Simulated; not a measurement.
Run report: BaTiO$_{3}$, single-point calculation

- system: BaTiO$_{3}$ (Amm2, 5 atoms in the cell)
- method: DFT PBEsol, scalar-relativistic, plane waves, PAW, no spin polarisation

The structure derives from a Materials Project entry. Figures and captions count atoms from 1; the log counts them from 0 in places.

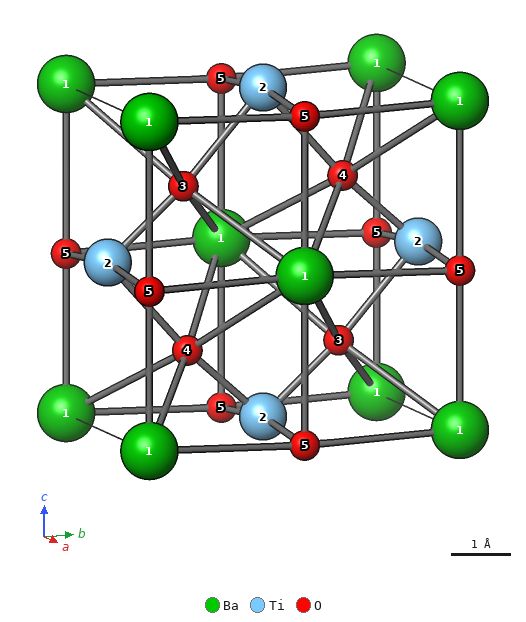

**Figure 1.** The structure (ball-and-stick view of the cell 2 times as large as that of the calculation, set on its symmetry axes, seen slightly off an axis; atoms are numbered from 1 in the order of the input).

Input file
```yaml
crystal:
  lattice:
    - [3.98333387, 0.0, 0.0]
    - [0.0, 2.8625951084, 2.875339531]
    - [0.0, -2.8625951084, 2.875339531]
  atoms:
    - { symbol: Ba, position: [0.0, 0.00341385, 0.00341385] }
    - { symbol: Ti, position: [0.5, 0.51850382, 0.51850382] }
    - { symbol: O, position: [0.5, 0.97842567, 0.4913519] }
    - { symbol: O, position: [0.5, 0.4913519, 0.97842567] }
    - { symbol: O, position: [0.0, 0.48820476, 0.48820476] }
basis:
  ecutwfc: 420
kpoints:
  mp_grid: { grid: [4, 4, 4] }
hamiltonian:
  xc: pbesol
scf:
  occupations: { method: gaussian, width: 0.1 }
output:
  forces: true
  stress: true
  eigenvalues: true
```

Launched with:
```bash
dft run input.yaml --threads 8 --pin off --max-ram 16384MiB --backend cpu --events-out ev --progress --plain --runs-dir out
```

Output
```
Engine: dft, aarch64-unknown-linux-gnu
Pseudopotentials: kind: paw
Pseudopotential: Ba, paw, valence charge 10, recommended cutoff 420 eV (normal), Ba.paw
Pseudopotential: Ti, paw, valence charge 12, recommended cutoff 420 eV (normal), Ti.paw
Pseudopotential: O, paw, valence charge 6, recommended cutoff 420 eV (normal), O.paw
Functional definition: PBEsol
  exchange = pbesol_x
  correlation = pbesol_c
Crystal: 5 atoms, lattice volume = 65.573 Å³
Basis set: ecut = 420 eV, 1301 PW (Γ), exchange–correlation on 54×60×60 points (8 copies of the dense FFT grid, shifted against one another)
Bands: 25, of which v1, the nominal top of the filled ones, is band 20 counted from 1 (19 counted from 0)
Symmetry: 4 space group operations
Space group: Amm2 (ITA 38), of the structure as read, at distance tolerance 4.0e-5 Å
k-points: 21 of 64 (time reversal used)
Non-local potential: Ba, projectors of the file, l = 0: 3, l = 1: 2, l = 2: 2, l = 3: 2
Non-local potential: Ti, projectors of the file, l = 0: 3, l = 1: 2, l = 2: 3, l = 3: 1
Non-local potential: O, projectors of the file, l = 0: 2, l = 1: 2, l = 2: 1
PAW form: soft (Blöchl's): semilocal exchange-correlation on the pseudo side does not see the compensation charge
PAW frozen core: Ba, regenerated for the run's functional, and the local potential with it (the file was generated under x = pbe(κ = 0.804, μ = 0.2195149727645171), c = pbe(β = 0.06672455060314922))
PAW frozen core: Ti, regenerated for the run's functional, and the local potential with it (the file was generated under x = pbe(κ = 0.804, μ = 0.2195149727645171), c = pbe(β = 0.06672455060314922))
PAW frozen core: O, regenerated for the run's functional, and the local potential with it (the file was generated under x = pbe(κ = 0.804, μ = 0.2195149727645171), c = pbe(β = 0.06672455060314922))
PAW one-centre angular grid: Ba, 194 points (default); XC on 64 Gauss nodes
PAW one-centre angular grid: Ti, 590 points (default); XC on 64 Gauss nodes
PAW one-centre angular grid: O, 110 points (default); XC on 64 Gauss nodes
Initial density: superposition of atomic densities (neutral atoms: chi_scale 0, normalization atom), corrected by the library's trained network
Initial wavefunctions: pseudopotential atomic-orbital guess
Functional: x = pbesol(κ = 0.804, μ = 0.12345679012345678), c = pbesol(β = 0.046)
SCF iter   1: F=—  HF=-10027.484560 eV  |F-HF|=—  |Δ(HF+E_count)|=         —  Δρ=1.70e-2  dr2=1.64e-1  ethr=1.77e-3  ⟨swp⟩=5.8  Hψ=2563  notcnv=0
preconditioner: auto → Resta (q_TF=auto, 2.513 Å⁻¹)  ε∞=5.7  [insulator: Δε(μ)=1.971 eV  Ē_g=11.942 eV  σ=0.100 eV  W_gap=1.00  n_scr=18 (ndim 8)  ℏωp=25.9 eV  f_vac=0.000  D(μ)=0.00/eV (n_scr^D=0)  ε∞_Penn≈5.7]
SCF iter   2: F=—  HF=-10027.451199 eV  |F-HF|=—  |Δ(HF+E_count)|=   3.34e-2  Δρ=4.20e-3  dr2=1.41e-2  ethr=4.10e-4  ⟨swp⟩=2.3  Hψ=961  notcnv=0  defer=20
SCF iter   3: F=—  HF=-10027.449583 eV  |F-HF|=—  |Δ(HF+E_count)|=   1.62e-3  Δρ=1.44e-3  dr2=1.65e-3  ethr=3.52e-5  ⟨swp⟩=2.5  Hψ=759  notcnv=0  defer=20
SCF iter   4: F=—  HF=-10027.449390 eV  |F-HF|=—  |Δ(HF+E_count)|=   1.93e-4  Δρ=1.37e-4  dr2=1.20e-5  ethr=4.12e-6  ⟨swp⟩=2.1  Hψ=663  notcnv=0  defer=20
SCF iter   5: F=—  HF=-10027.449364 eV  |F-HF|=—  |Δ(HF+E_count)|=   2.58e-5  Δρ=2.80e-5  dr2=5.34e-7  ethr=3.01e-8  ⟨swp⟩=2.0  Hψ=900  notcnv=0  defer=20
SCF iter   6: F=-10027.449364 eV  HF=-10027.449364 eV  |F-HF|=1.50e-8  |Δ(HF+E_count)|=   1.28e-7  Δρ=9.81e-6  dr2=4.29e-8  ethr=2.50e-10  ⟨swp⟩=10.1  Hψ=2949  notcnv=0
SCF 1 converged in 6 iterations: F = -10027.449364 eV  dr2 = 4.29e-8
  greatest PAW one-centre occupation: 0.999 electrons in one spin orbital (limit 2), on the Ti atom at site 1 (counted from 0), in its partial waves of l = 0
```

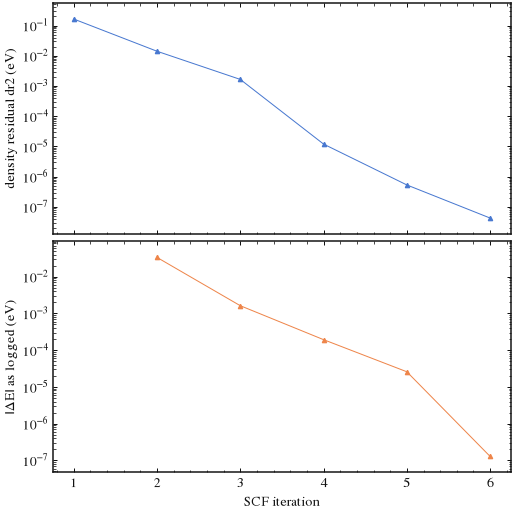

**Figure 2.** Convergence of the self-consistent field: density residual dr2 and size of the energy change against the SCF iteration. The residual falls at every step.

```
SCF converged after 6 iterations
Free energy (F): -10027.449364 eV
Harris-Foulkes:  -10027.449364 eV  (|F-HF|=1.50e-8)
Internal energy: -10027.449364 eV  (E = F + TS)
E sigma→0 (E₀):  -10027.449364 eV
Fermi energy:    10.925155 eV
--- Per-component energies (eV) ---
  E_band       = -155.865038
  E_kinetic    = 966.014361
  E_local      = -2141.130888  (includes V_loc(G=0)·N_el)
  E_nonlocal   = 207.096449
  E_hartree    = 831.977201
  E_xc         = -485.552083
  E_vxc        = -542.150855  (∫ρ·V_xc dr)
  E_paw        = -6616.739795  (= ΣΔE_a)
  E_vpaw       = -309.658171  (= ΣTr[D̂ρ^β])
  E_aug_tail   = 0.007344  (compensation charges beyond the density's cutoff)
  E_ewald      = -2789.518635
  E_core_change = 0.396681  (= ΣΔE_core)
  E_smearing   = -0.000000  (= −TS)
  E_closure    = -0.000000  (closes the sum)
  Σ components = -10027.449364   (vs F -10027.449364, Δ=0.00e0)
--- Forces (eV/Å), atoms counted from 1 ---
  atom   1  Ba    -0.00000000     0.00000000     0.06233283
  atom   2  Ti    -0.00000000     0.00000000     0.25356498
  atom   3  O     -0.00000000    -0.05199726    -0.12543614
  atom   4  O     -0.00000000     0.05199726    -0.12543614
  atom   5  O     -0.00000000     0.00000000    -0.06508804
  max |Σ_I F_I| component: 6.25e-5 eV/Å
--- Stress (GPa, compression-positive) ---
       -4.805627       0.000000       0.000000
        0.000000      -4.630332      -0.000000
        0.000000      -0.000000      -4.553308
  P = ⅓ Tr σ = -4.6631 GPa (-46.631 kbar)
--- Band table (eV; the first three rows and the last of 21) ---
  k-point 0: bands = ["-46.2455", "-22.6319", "-22.6274", "-22.5763", "-14.8399", "-6.8628", "-6.2084", "-6.1547", "-0.0361", "-0.0348", "0.0034", "7.5656", "7.5755", "7.6087", "8.4517", "8.5121", "8.7103", "9.3561", "9.3821", "9.4643", "12.0023", "12.2084", "12.2768", "14.1801", "14.2325"]
  k-point 1: bands = ["-46.2451", "-22.6526", "-22.6285", "-22.5754", "-14.7879", "-6.9234", "-6.1628", "-6.1170", "0.0360", "0.0788", "0.1724", "6.7334", "7.3999", "7.4345", "7.9807", "8.1513", "8.3766", "8.6378", "9.1265", "9.2755", "12.1439", "12.8635", "12.8709", "14.1882", "15.2465"]
  k-point 2: bands = ["-46.2448", "-22.6749", "-22.6277", "-22.5745", "-14.7346", "-7.0607", "-6.1370", "-5.9599", "0.1112", "0.1578", "0.3766", "5.9666", "7.1497", "7.1652", "7.6625", "7.9764", "8.0185", "8.1722", "8.9326", "9.0939", "12.2036", "13.5337", "13.5561", "14.1680", "15.8829"]
  k-point 20: bands = ["-46.2431", "-22.6712", "-22.6665", "-22.6264", "-14.5959", "-6.0259", "-6.0137", "-5.9051", "-0.7704", "-0.6871", "-0.6763", "5.4753", "6.1937", "6.2111", "7.4240", "7.4625", "7.4883", "9.6755", "9.8294", "9.8479", "14.0857", "14.1234", "14.2224", "16.2581", "16.4119"]
```

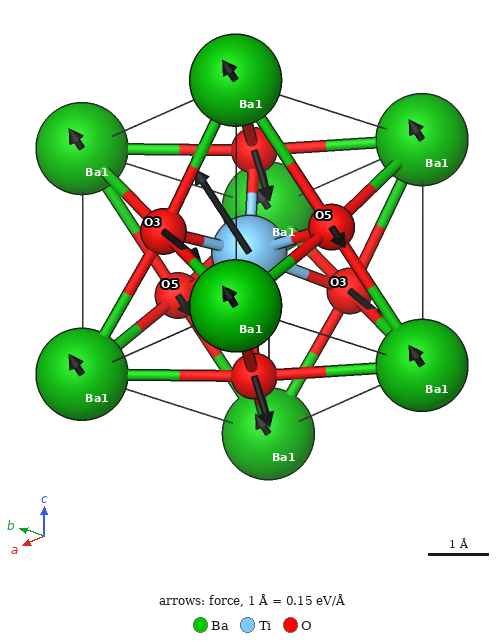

**Figure 3.** Forces on the atoms as black arrows (ball-and-stick view of the cell of the calculation, seen at an oblique angle; atoms are numbered from 1 in the order of the input). The largest act on Ti2 (0.25 eV/Å); O3, O4 (0.14 eV/Å). The geometry is not a stationary point of this energy.

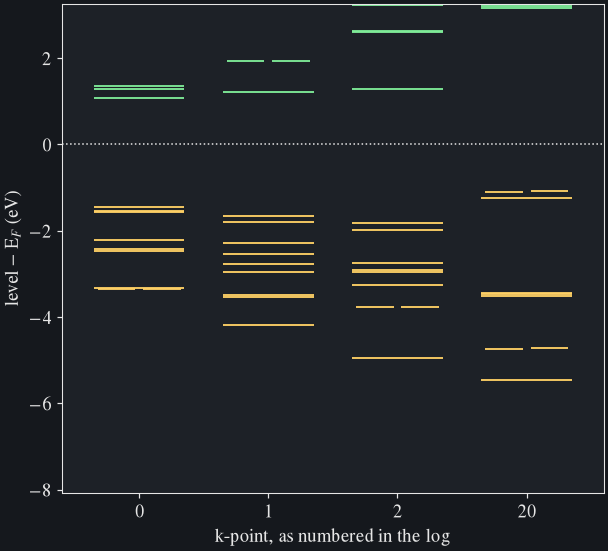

**Figure 4.** Kohn–Sham levels near the Fermi level (dotted) at the few k-points that the log prints; levels within 0.02 eV of each other stand side by side. Among these points the highest filled and lowest empty levels are 2.15 eV apart, which is the gap on the mesh.

Summary

| quantity | value |
| --- | --- |
| outcome | converged |
| space group (tolerance 0.01 Å) | Amm2 (38) |
| electrons treated | 40 |
| free energy | −10027.4494 eV |
| Fermi energy | 10.925 eV |
| gap on the k-point mesh | 2.15 eV |
| pressure | −4.66 GPa |
| largest force (length of the vector) | 0.254 eV/Å |
| hardware | 8 threads of Arm Neoverse V2, 24 GiB of memory available, shared host |
| wall time | 0.67 s (CPU time 3.7 s) |
| peak memory | 0.39 GiB |
